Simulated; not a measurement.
# CsEuCl3 (P4mm): the equilibrium volume

At what volume is CsEuCl3 (P4mm) free of pressure?

A COD entry behind a cell of this session may itself be a prediction, so a difference from it is no test against experiment.

Computed with an electronic-structure code (DFT PBE, scalar-relativistic, plane waves, PAW, unless a step's input says otherwise).

### Step 1. The starting structure

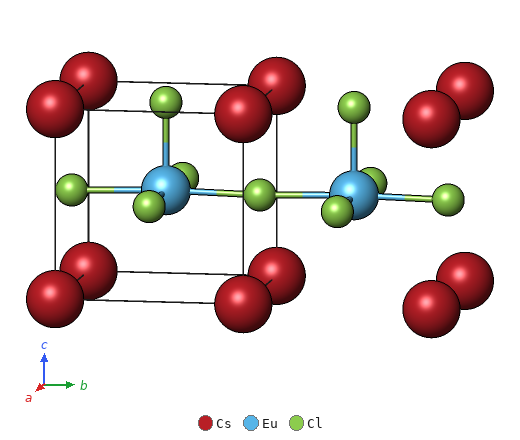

Start, viewed slightly off an axis; caesium red, europium blue, chlorine green. 1×2×1 cells are drawn. Atoms on the faces are drawn again on the opposite ones.

Coordinates:

```cif
data_structure
_symmetry_space_group_name_H-M 'P4mm'
_symmetry_Int_Tables_number 99
_cell_length_a 5.6066
_cell_length_b 5.6066
_cell_length_c 5.6377
_cell_angle_alpha 90.000
_cell_angle_beta 90.000
_cell_angle_gamma 90.000
_cell_volume 177.21
loop_
_atom_site_label
_atom_site_type_symbol
_atom_site_symmetry_multiplicity
_atom_site_Wyckoff_symbol
_atom_site_fract_x
_atom_site_fract_y
_atom_site_fract_z
_atom_site_occupancy
Cs1 Cs 1 a 0.00000 0.00000 0.00000 1
Eu1 Eu 1 b 0.50000 0.50000 0.51200 1
Cl1 Cl 1 b 0.50000 0.50000 0.97400 1
Cl2 Cl 2 c 0.00000 0.50000 0.50000 1
```

Starting moments: Eu 7.00 μB.

### Step 2. At the starting volume (PBE, 4×4×4 mesh)

input.yaml

```yaml
crystal:
  lattice:
    - [5.60656539, 0.0, 0.0]
    - [0.0, 5.60656539, 0.0]
    - [0.0, 0.0, 5.63766839]
  atoms:
    - { symbol: Cs, position: [0.0, 0.0, 0.0] }
    - { symbol: Eu, position: [0.5, 0.5, 0.512], spin: 7.0 }
    - { symbol: Cl, position: [0.5, 0.5, 0.974] }
    - { symbol: Cl, position: [0.0, 0.5, 0.5] }
    - { symbol: Cl, position: [0.5, 0.0, 0.5] }
basis:
  ecutwfc: 420
kpoints:
  mp_grid: { grid: [4, 4, 4] }
hamiltonian:
  xc: pbe
scf:
  occupations: { method: gaussian, width: 0.1 }
  lower_state_search: "off"
output:
  forces: true
  stress: true
  eigenvalues: true
  populations: true
  hubbard: { sites: [{ species: Eu, l: f }] }
magnetization:
  spin_polarized: true
```

On the command line:

```console
$ dft run input.yaml --threads 8 --pin off --max-ram 14336MiB --backend cpu --events-out ev --progress --plain --runs-dir out
```

Log:

```text
Warning: RAYON_NUM_THREADS=8 ignored (pool sized by the plan → 8); use --threads N
Eu: projections on atomic orbitals take those of the free atom [Kr 4d10] 4f7 5s2 5p6 5d0 6s2, of charge +0.00 (hamiltonian.pseudopotentials.projection_atoms); the dataset's partial waves leave at most 1.0e-3 of an orbital's norm unspanned inside its sphere
Engine: dft, x86_64-unknown-linux-gnu
Pseudopotentials: kind: paw
Pseudopotential: Cs, paw, valence charge 9, recommended cutoff 420 eV (normal), Cs.paw
Pseudopotential: Eu, paw, valence charge 17, recommended cutoff 420 eV (normal), Eu.paw
Pseudopotential: Cl, paw, valence charge 7, recommended cutoff 420 eV (normal), Cl.paw
Functional definition: PBE
  parameter kappa = 0.804
  parameter beta = 0.06672455060314922
  exchange = pbe_x(kappa = kappa, mu = beta*pi^2/3)
  correlation = pbe_c(beta = beta)
Crystal: 5 atoms, lattice volume = 177.212 Å³
Basis set: ecut = 420 eV, 3423 PW (Γ), exchange–correlation on 80×80×80 points (8 copies of the dense FFT grid, shifted against one another)
Bands: 33, of which v1, the nominal top of the filled ones, is band 24 counted from 1 (23 counted from 0)
Symmetry: 8 space group operations
Space group: P4mm (ITA 99), of the structure as read, at distance tolerance 5.6e-5 Å
Magnetic group: BNS 99.163 (UNI 823), of the structure as read, at distance tolerance 5.6e-5 Å
k-points: 18 of 64 (time reversal used)
Non-local potential: Cs, projectors of the file, l = 0: 3, l = 1: 2, l = 2: 2, l = 3: 2
Non-local potential: Eu, projectors of the file, l = 0: 3, l = 1: 2, l = 2: 2, l = 3: 3
Non-local potential: Cl, projectors of the file, l = 0: 2, l = 1: 2, l = 2: 2
PAW form: soft (Blöchl's): semilocal exchange-correlation on the pseudo side does not see the compensation charge
PAW one-centre angular grid: Cs, 194 points (default); XC on 64 Gauss nodes
PAW one-centre angular grid: Eu, 590 points (default); XC on 64 Gauss nodes
PAW one-centre angular grid: Cl, 110 points (default); XC on 64 Gauss nodes
Initial density: superposition of atomic densities (chi_scale 0.1, normalization cell, long waves kept (reshape's long-wave potential 0.01 eV rms))
Starting moments: Σ|m| = 7 μB on 1 of 5 sites
Initial wavefunctions: pseudopotential atomic-orbital guess
Functional: x = pbe(κ = 0.804, μ = 0.2195149727645171), c = pbe(β = 0.06672455060314922)
SCF iter   1: F=—  HF=-17686.137482 eV  |F-HF|=—  |Δ(HF+E_count)|=         —  Δρ=1.59e-1 (↑1.59e-1 ↓1.14e-1)  dr2=5.62e0  dr2_m=2.99e1  M=7.000 μB ∫|m|=7.263 μB  β_m=1.00  ethr=3.10e-3  ⟨swp⟩=9.0  Hψ=5586  notcnv=0
preconditioner: auto → Resta (q_TF=auto, 2.187 Å⁻¹)  ε∞=4.3  [insulator: Δε(μ)=2.713 eV  Ē_g=9.726 eV  σ=0.100 eV  W_gap=1.00  n_scr=26 (ndim 8)  ℏωp=17.6 eV  f_vac=0.010  D(μ)=0.00/eV (n_scr^D=0)  ε∞_Penn≈4.3]
spin=Collinear: Resta preconditioning applied to the charge; magnetization (m = ρ↑ − ρ↓) channel mixes plain (no charge-response kernel on spin).
SCF iter   2: F=—  HF=-17679.239340 eV  |F-HF|=—  |Δ(HF+E_count)|=    6.90e0  Δρ=2.83e-2 (↑2.83e-2 ↓1.42e-2)  dr2=1.55e0  dr2_m=5.92e-1  M=7.000 μB ∫|m|=7.129 μB  β_m=1.00  ethr=3.10e-3  ⟨swp⟩=3.7  Hψ=3396  notcnv=0  defer=64
SCF iter   3: F=—  HF=-17681.616987 eV  |F-HF|=—  |Δ(HF+E_count)|=    2.38e0  Δρ=5.64e-3 (↑5.64e-3 ↓4.39e-3)  dr2=3.79e-1  dr2_m=5.30e-3  M=7.000 μB ∫|m|=7.086 μB  β_m=1.00  ethr=3.10e-3  ⟨swp⟩=4.2  Hψ=3259  notcnv=0  defer=95
SCF iter   4: F=—  HF=-17683.948066 eV  |F-HF|=—  |Δ(HF+E_count)|=    2.33e0  Δρ=2.62e-3 (↑2.42e-3 ↓2.62e-3)  dr2=4.74e-2  dr2_m=2.35e-3  M=7.000 μB ∫|m|=7.079 μB  β_m=0.30  ethr=8.07e-4  ⟨swp⟩=3.3  Hψ=2779  notcnv=0  defer=100
SCF iter   5: F=—  HF=-17685.469919 eV  |F-HF|=—  |Δ(HF+E_count)|=    1.52e0  Δρ=2.68e-3 (↑2.40e-3 ↓2.68e-3)  dr2=1.13e-2  dr2_m=7.87e-3  M=7.000 μB ∫|m|=7.073 μB  β_m=0.30  ethr=1.01e-4  ⟨swp⟩=2.4  Hψ=2398  notcnv=0  defer=121
SCF iter   6: F=—  HF=-17686.174458 eV  |F-HF|=—  |Δ(HF+E_count)|=   7.05e-1  Δρ=2.65e-3 (↑2.21e-3 ↓2.65e-3)  dr2=2.25e-3  dr2_m=9.13e-3  M=7.000 μB ∫|m|=7.071 μB  β_m=0.30  ethr=2.41e-5  ⟨swp⟩=2.5  Hψ=1959  notcnv=0  defer=121
SCF iter   7: F=—  HF=-17686.546988 eV  |F-HF|=—  |Δ(HF+E_count)|=   3.73e-1  Δρ=2.23e-3 (↑2.23e-3 ↓2.23e-3)  dr2=1.02e-4  dr2_m=8.02e-3  M=7.000 μB ∫|m|=7.070 μB  β_m=0.30  ethr=4.78e-6  ⟨swp⟩=2.5  Hψ=2379  notcnv=0  defer=121
SCF iter   8: F=—  HF=-17686.711583 eV  |F-HF|=—  |Δ(HF+E_count)|=   1.65e-1  Δρ=1.95e-3 (↑1.53e-3 ↓1.95e-3)  dr2=3.61e-4  dr2_m=4.86e-3  M=7.000 μB ∫|m|=7.069 μB  β_m=0.30  ethr=2.17e-7  ⟨swp⟩=3.1  Hψ=2756  notcnv=0  defer=121
SCF iter   9: F=—  HF=-17686.790484 eV  |F-HF|=—  |Δ(HF+E_count)|=   7.89e-2  Δρ=2.31e-3 (↑2.31e-3 ↓1.35e-3)  dr2=1.75e-3  dr2_m=5.32e-3  M=7.000 μB ∫|m|=7.068 μB  β_m=0.30  ethr=2.17e-7  ⟨swp⟩=3.3  Hψ=2996  notcnv=0  defer=121
SCF iter  10: F=—  HF=-17686.828634 eV  |F-HF|=—  |Δ(HF+E_count)|=   3.82e-2  Δρ=1.16e-3 (↑1.16e-3 ↓1.15e-3)  dr2=9.05e-7  dr2_m=2.17e-3  M=7.000 μB ∫|m|=7.069 μB  β_m=0.30  ethr=2.17e-7  ⟨swp⟩=3.0  Hψ=2507  notcnv=0  defer=121
SCF iter  11: F=—  HF=-17686.848398 eV  |F-HF|=—  |Δ(HF+E_count)|=   1.98e-2  Δρ=9.34e-4 (↑8.60e-4 ↓9.34e-4)  dr2=1.62e-5  dr2_m=1.31e-3  M=7.000 μB ∫|m|=7.069 μB  β_m=0.30  ethr=1.93e-9  ⟨swp⟩=3.4  Hψ=3074  notcnv=0  defer=118
Mixer restart at iter 11: flushing history
spin-set hold released at iteration 11 (site moments contracting): the magnetisation degrees of freedom join the quasi-Newton model from the next iteration; the mixer history was flushed
SCF iter  12: F=—  HF=-17686.858360 eV  |F-HF|=—  |Δ(HF+E_count)|=   9.96e-3  Δρ=7.43e-4 (↑7.07e-4 ↓7.43e-4)  dr2=3.95e-6  dr2_m=8.54e-4  M=7.000 μB ∫|m|=7.069 μB  β_m=0.64  ethr=1.93e-9  ⟨swp⟩=3.4  Hψ=2694  notcnv=0  defer=118
SCF iter  13: F=—  HF=-17686.868689 eV  |F-HF|=—  |Δ(HF+E_count)|=   1.03e-2  Δρ=1.44e-4 (↑1.44e-4 ↓1.36e-4)  dr2=1.32e-7  dr2_m=3.17e-5  M=7.000 μB ∫|m|=7.068 μB  β_m=0.82  ethr=1.93e-9  ⟨swp⟩=4.2  Hψ=3306  notcnv=0  defer=118
SCF iter  14: F=—  HF=-17686.868675 eV  |F-HF|=—  |Δ(HF+E_count)|=   1.43e-5  Δρ=6.91e-5 (↑6.91e-5 ↓1.22e-5)  dr2=5.21e-6  dr2_m=2.59e-6  M=7.000 μB ∫|m|=7.069 μB  β_m=0.81  ethr=2.82e-10  ⟨swp⟩=3.8  Hψ=2852  notcnv=0  defer=118
SCF iter  15: F=—  HF=-17686.868676 eV  |F-HF|=—  |Δ(HF+E_count)|=   1.67e-6  Δρ=6.62e-5 (↑6.62e-5 ↓1.23e-5)  dr2=8.31e-6  dr2_m=1.36e-6  M=7.000 μB ∫|m|=7.069 μB  β_m=0.81  ethr=2.82e-10  ⟨swp⟩=3.7  Hψ=2946  notcnv=0  defer=118
SCF iter  16: F=-17686.868673 eV  HF=-17686.868673 eV  |F-HF|=1.32e-9  |Δ(HF+E_count)|=   3.52e-6  Δρ=1.11e-6 (↑5.56e-7 ↓1.11e-6)  dr2=2.12e-9  dr2_m=7.36e-10  M=7.000 μB ∫|m|=7.069 μB  ethr=2.13e-10  ⟨swp⟩=14.4  Hψ=8556  notcnv=0
SCF 1 converged in 16 iterations: F = -17686.868673 eV  dr2 = 2.12e-9
SCF converged after 16 iterations
Magnetization: 7.0000 μB (27.0000 up, 20.0000 down)
Absolute magnetization: 7.0686 μB (∫|ρ↑−ρ↓|, with the PAW one-centre terms)
Spin contamination: 0.0063 ħ² per cell (⟨S²⟩ above its minimum at these occupations)
Per-site moments (μB) at R_I (Å): [(0.003179068040554175, 1.636449069705824), (6.742360170824074, 1.0743986534242498), (-0.009748259203929802, 1.0743986534242498), (-0.008129270302919602, 1.15669079794226), (-0.008129270302920315, 1.15669079794226)]
Free energy (F): -17686.868673 eV
Harris-Foulkes:  -17686.868673 eV  (|F-HF|=1.32e-9)
Internal energy: -17686.868673 eV  (E = F + TS)
E sigma→0 (E₀):  -17686.868673 eV
Entropy (-TS):   -0.000000 eV (-0.000 meV/atom)
Fermi energy:    6.921727 eV
--- Per-component energies (eV) ---
  E_band       = -194.438535
  E_kinetic    = 978.998858
  E_local      = -3914.642957  (includes V_loc(G=0)·N_el)
  E_nonlocal   = 595.409690
  E_hartree    = 1540.961881
  E_xc         = -674.561016
  E_vxc        = -697.435387  (∫ρ·V_xc dr)
  E_paw        = -13436.364629  (= ΣΔE_a)
  E_vpaw       = -238.693660  (= ΣTr[D̂ρ^β])
  E_aug_tail   = 0.000267  (compensation charges beyond the density's cutoff)
  E_ewald      = -2776.670766
  E_smearing   = -0.000000  (= −TS)
  E_closure    = 0.000000  (closes the sum)
  Σ components = -17686.868673   (vs F -17686.868673, Δ=0.00e0)
--- Forces (eV/Å), atoms counted from 1 ---
  atom   1  Cs    -0.00000000    -0.00000000    -0.00227058
  atom   2  Eu    -0.00000000    -0.00000000    -1.04015524
  atom   3  Cl     0.00000000    -0.00000000     1.21098958
  atom   4  Cl    -0.00000000     0.00000000    -0.08428389
  atom   5  Cl    -0.00000000     0.00000000    -0.08428389
  max |Σ_I F_I| component: 4.02e-6 eV/Å
--- Stress (GPa, compression-positive) ---
        0.841485       0.000000       0.000000
        0.000000       0.841485       0.000000
        0.000000       0.000000       1.807876
  P = ⅓ Tr σ = 1.1636 GPa (11.636 kbar)
--- Band table (eV; the first three rows and the last of 36) ---
  k-point 0 ↑: bands = ["-35.0183", "-17.0835", "-14.0774", "-13.9825", "-13.9825", "-10.4770", "-10.2730", "-10.2579", "-3.8850", "-3.8850", "-3.8829", "1.0918", "1.0918", "1.1008", "1.6208", "1.6208", "1.6602", "1.8140", "1.8384", "1.8384", "6.4595", "6.5109", "6.5109", "6.5109", "6.5965", "6.6071", "6.6071", "7.2079", "7.5468", "7.5823", "7.5823", "8.5206", "8.5433"]
  k-point 1 ↑: bands = ["-35.0182", "-17.0826", "-14.1415", "-13.9820", "-13.9820", "-10.4367", "-10.2719", "-10.1393", "-3.8781", "-3.8781", "-3.8775", "0.7736", "1.1167", "1.1167", "1.4794", "1.5177", "1.5177", "1.6034", "1.7999", "1.7999", "6.4548", "6.4718", "6.4718", "6.5104", "6.5225", "6.5886", "6.5886", "7.6531", "7.8196", "8.1383", "8.1383", "8.9073", "8.9190"]
  k-point 2 ↑: bands = ["-35.0181", "-17.0816", "-14.2019", "-13.9815", "-13.9815", "-10.4234", "-10.2708", "-9.9930", "-3.8719", "-3.8712", "-3.8712", "0.3816", "1.1631", "1.1631", "1.2855", "1.3921", "1.3921", "1.5488", "1.7676", "1.7676", "6.4442", "6.4442", "6.4506", "6.4848", "6.5100", "6.5831", "6.5831", "7.7773", "8.7862", "8.8741", "8.8741", "8.9493", "9.4297"]
  k-point 17 ↓: bands = ["-31.9035", "-17.0768", "-12.2772", "-12.1555", "-12.1555", "-9.6227", "-9.6227", "-9.5963", "-3.9461", "-3.9461", "-3.9398", "0.0548", "0.7194", "0.7307", "0.9133", "0.9133", "0.9381", "2.0783", "2.0783", "2.1149", "8.8921", "8.9159", "8.9159", "9.2357", "10.8529", "10.8529", "10.8597", "10.9207", "10.9207", "10.9327", "11.0150", "11.0313", "11.1279"]
--- Löwdin populations: 5 sites ---
  site symbol       q [e]    m [muB]
     0     Cs      8.1473     0.0030
     1     Eu     16.6703     7.0024
     2     Cl      7.3488    -0.0106
     3     Cl      7.3653    -0.0102
     4     Cl      7.3653    -0.0102
  spilling = 0.002192 (of n_electrons = 47.000000)
--- Occupation matrices: 1 shell (Löwdin-built; ε = 2.00e-2, provisional) ---
  Eu1 f_4F: site group C4v (4mm)
  Eu1 f_4F up     Tr n = 6.9616  λ = 0.990 0.992 0.992 0.996 0.996 0.997 0.998  [7× z3 0.14 (T1u 0.43) E(0.57)]
  Eu1 f_4F dn     Tr n = 0.0406  λ = 0.000 0.004 0.004 0.004 0.010 0.010 0.010  [7× z3 0.14 (T1u 0.43) E(0.57)]
  Tr n, λ and their labels are of the run-group-symmetrised matrices; stabiliser: 8 of 16 elements of G0×{1,Θ} (closed), max defect 4.0e-15 at τ = 4.2e-3
```

Run time: 6.2 s. Hardware: 8 threads of AMD EPYC 7R43 (Zen 3), shared host; peak memory 0.72 GiB.

Result: volume 35.442 Å³/atom, pressure 1.16 GPa, gap on the mesh 0.60 eV, spin moments in the atoms' spheres Eu 6.74 μB.

(Continued in part 2 of 3.)
